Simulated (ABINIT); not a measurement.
# Bands of CaO along high-symmetry lines

CaO (space group Fm3̄m, No. 225), a = 4.807 Å. These bands were computed with PBE in ABINIT (a plane-wave cutoff of 980 eV). Dots are the computed points. Zero is the top of the valence band.

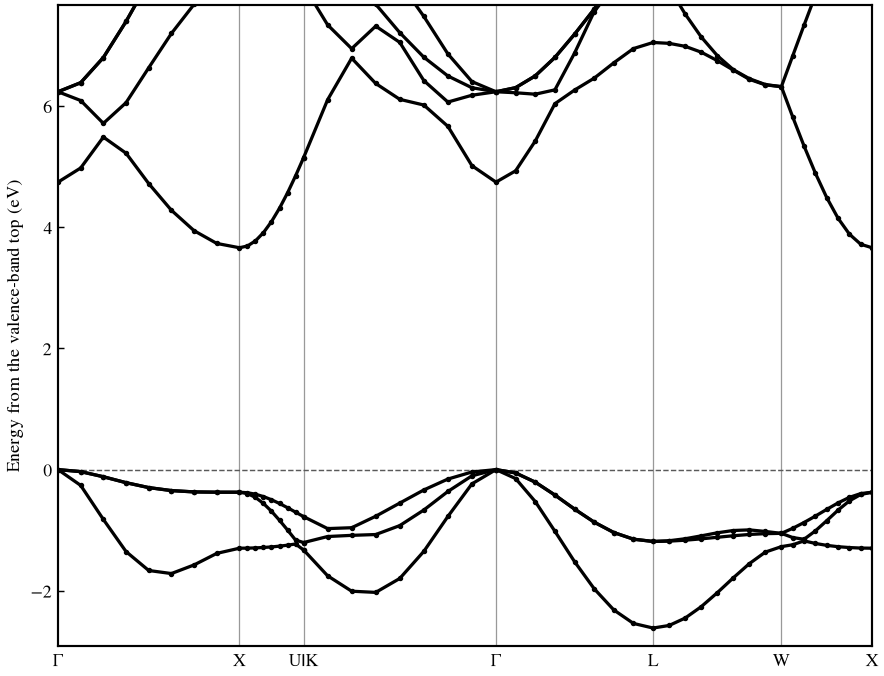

On the lines shown, the highest filled state is at Γ, the lowest empty one at X. That makes an indirect gap of 3.66 eV. Vertical transitions start at 4.04 eV, at X. The top valence bands (3 of them) reach down to −2.6 eV. Gaps from PBE tend to fall short of measured ones, often by a third or more.

Measured cost of this study's runs, whether or not they are used above (ABINIT, PBE, CaO, 2 atoms, cutoff 36 Ha), all on 1 thread of Arm Neoverse V1, shared host:

| run | k-mesh | wall time |
| --- | --- | --- |
| SCF | 8×8×8 | 25 s |
| bands | – | 21 s |

Each time is that of one step. Some steps read the files of earlier runs, which need not all be listed here.
